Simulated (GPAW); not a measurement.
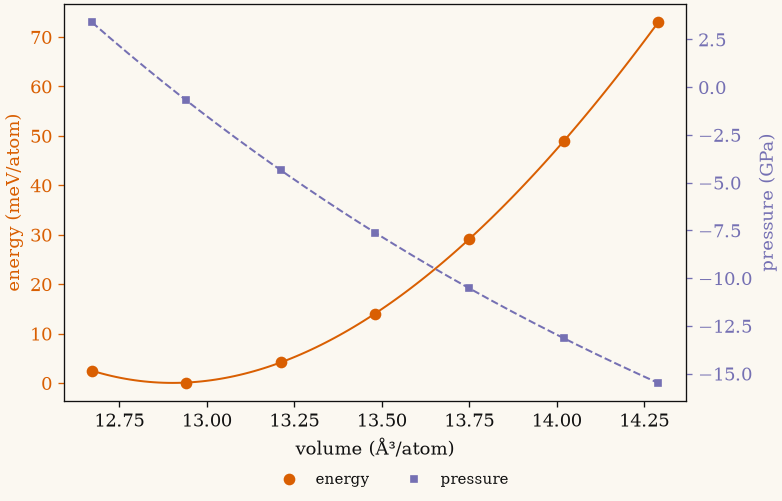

**Figure.** Energy and pressure against volume for SrNbO₃, space group Pm-3m (No. 221).

A third-order Birch–Murnaghan fit gives V0 = 12.90 Å³/atom, B0 = 187 GPa and B′ = 4.2. The energy is 2.46 meV/atom at volume 12.67 Å³/atom and 72.95 meV/atom at 14.29 Å³/atom; the lowest computed point is at volume 12.94 Å³/atom (0.07 meV/atom), in a single well. The pressure falls from 3.39 GPa at volume 12.67 Å³/atom to −15.49 GPa at 14.29 Å³/atom, and changes sign near 12.90 Å³/atom.

Method: PAW DFT in plane waves, on a grid or in atomic orbitals, no spin polarisation; energies at scaled volumes of the given cell, shape and fractions fixed, counted from the fit's minimum, third-order Birch-Murnaghan fit (GPAW 26.7.0). Level: PBEsol.

```json
{"setting": "k mesh", "value": "7×7×7"}
{"setting": "occupations", "value": "Fermi–Dirac"}
{"setting": "smearing width", "value": "0.05 eV"}
{"setting": "potentials", "value": "PAW data sets made by gpaw setup for the functional"}
{"setting": "wave cutoff", "value": "800 eV"}
{"setting": "program settings", "value": "basis pw"}
```

The given structure:
```
CELL_PARAMETERS angstrom
4.06969 0.00000 0.00000
0.00000 4.06969 0.00000
0.00000 0.00000 4.06969
ATOMIC_POSITIONS crystal
Nb 0.00000 0.00000 0.00000
Sr 0.50000 0.50000 0.50000
O 0.50000 0.00000 0.00000
O 0.00000 0.00000 0.50000
O 0.00000 0.50000 0.00000
```

Timing: the PBEsol equation of state behind this (5 atoms in its input) took 4.8 min of wall time on one thread of Arm Neoverse V2. The host was shared with other jobs.
